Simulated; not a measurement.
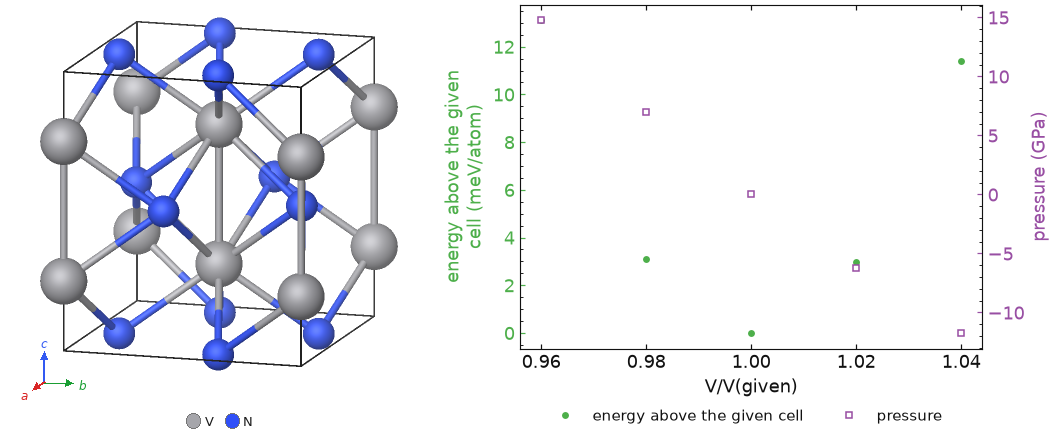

Plotted: energy above the given cell and pressure against V/V(given) for VN₂, space group I4/mcm (No. 140). The conventional cell is drawn beside the plot.

Cell as given: a = 3.891 Å, b = 3.891 Å, c = 3.891 Å, α = 113.45°, β = 113.45°, γ = 101.78°; 6 atoms.

Calculation: plane-wave density functional theory, PAW datasets, Gaussian smearing 0.05 eV: equation of state, the given zero-pressure cell scaled in volume with shape and atoms relaxed. Level: RPBE with D4, no spin polarisation. The state reached is without moments.

exact exchange fraction 0; fraction rule fixed; exchange screening 0 1/Å; wave cutoff 420 eV; k mesh 8×8×8.

V(given) is 7.46 Å³/atom.

Where does the curve of the energy above the given cell have its lowest point?

Answer. The lowest computed point is at V/V(given) 1.00 (0.00 meV/atom), and no other minimum shows.

How does the pressure vary with V/V(given)?

Answer. It falls from 14.76 GPa at V/V(given) 0.96 to −11.73 GPa at 1.04, and changes sign near 1.00.

The computed values:

```
V/V(given)  energy above the given cell (meV/atom)  pressure (GPa)
      0.96                                   13.11           14.76
      0.98                                    3.10            6.96
      1.00                                    0.00            0.01
      1.02                                    2.96           -6.21
      1.04                                   11.40          -11.73
```

Run times: 5 of the runs behind this (inputs of 6 atoms) needed 5.7 to 11 s of wall time each (median 7.4 s), on 4 threads of Arm Neoverse V1. Launch command: `dft run input.yaml --threads 4 --pin off --max-ram 8192MiB --backend cpu --events-out ev --progress --plain --runs-dir out`. The hosts were shared, and the program was a development build.
